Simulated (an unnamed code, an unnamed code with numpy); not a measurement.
# Germanium: pressure against V/V0, fitted and tested on a withheld row

System: Germanium, 2 Ge in the cell, space group Fd-3m. Cell as run: a = 4.010, b = 4.010, c = 4.010 Å, angles 60.0, 60.0, 60.0°, 2 atoms. From the study “Germanium: band edges against volume”.

Method: DFT r2SCAN, spin-orbit coupling, plane waves, PAW; PAW set soft_1 (unnamed code). Settings shared by all rows: cutoff 500 eV, 8×8×8 k-mesh. Semilocal functionals usually give gaps that are too small, and light masses that are too light along with them.

Symmetry fixes shape and sites; hole masses are thermal values and scatter by a few per cent.

Results; the value marked ? is withheld:

| V/V0 | pressure (GPa) |
| --- | --- |
| 0.88 | 12.44 |
| 0.91 | 8.49 |
| 0.94 | ? |
| 0.96 | 3.24 |
| 0.98 | 1.53 |
| 1 | 0.00 |
| 1.02 | -1.36 |
| 1.04 | -2.45 |
| 1.06 | -3.53 |

Q: Choose a law, fit it, and give the withheld pressure (V/V0 = 0.94).

**Law.** The bulk modulus is B = −dP/d ln V, and it changes with volume, so the pressure is fitted as a parabola in u = ln(V/0.98). In symbols, P = c0 + c1 u + c2 u², with pressure in GPa.

**Fit.** Least squares on 8 rows gives c0 = 1.5192, c1 = -79.6303 and c2 = 200.958.

| V/V0 | u | computed | fit | computed − fit |
| --- | --- | --- | --- | --- |
| 0.88 | -0.10763 | 12.44 | 12.418 | 0.022 |
| 0.91 | -0.074108 | 8.49 | 8.524 | -0.034 |
| 0.96 | -0.020619 | 3.24 | 3.247 | -0.007 |
| 0.98 | 0 | 1.53 | 1.519 | 0.011 |
| 1 | 0.020203 | 0.00 | -0.008 | 0.008 |
| 1.02 | 0.040005 | -1.36 | -1.345 | -0.015 |
| 1.04 | 0.059423 | -2.45 | -2.503 | 0.053 |
| 1.06 | 0.078472 | -3.53 | -3.492 | -0.038 |

At V = 0.98, where u = 0, the slope gives B = −dP/d ln V = 79.6 GPa. The fit crosses zero pressure at u = 0.0201, V = 0.9999.

**Prediction.** At V/V0 = 0.94, u = -0.041673, so the law predicts 5.187 GPa. The computed value is 5.16 GPa, 0.027 below the prediction (0.5 % of it). The row lies between fitted rows, so this is an interpolation. The miss is about equal to the rms residual of the fit, 0.028.

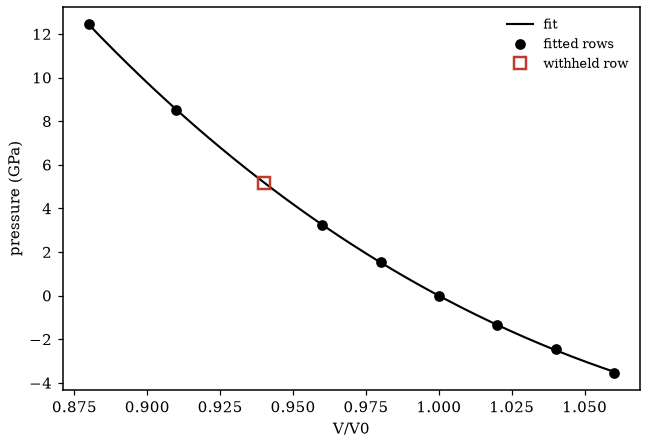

The rows, the fitted law and the withheld row.

Wall times in the study that this comes from, which may hold more runs than are used here (unnamed code, r2SCAN, spin-orbit, Ge, 2 atoms, cutoff 500 eV), all on 4 threads of Intel Xeon at 2.50GHz (Skylake/Cascade Lake), shared host:

| run | k-mesh | dense mesh | runs | wall time |
| --- | --- | --- | --- | --- |
| SCF | 6×6×6 | – | 1 | 14 s |
| cell relaxation | 8×8×8 | – | 2 | 42 to 72 s each |
| SCF | 8×8×8 | – | 9 | 17 to 23 s each |
| SCF, dense-mesh levels and bands, from a saved state | 8×8×8 | 12×12×12 | 5 | 42 to 46 s each |
| SCF and states at listed k-points, from a saved state | 8×8×8 | – | 16 | 20 to 68 s each |
| SCF, dense-mesh levels and bands, from a saved state | 8×8×8 | 14×14×14 | 4 | 45 to 48 s each |

Each time is that of one step. Some steps read the files of earlier runs, which need not all be listed here.

[Hosts, paths, dates, database ids (printed as entryN), source tags and the programs' standing remarks are cut or masked in the printed files.]
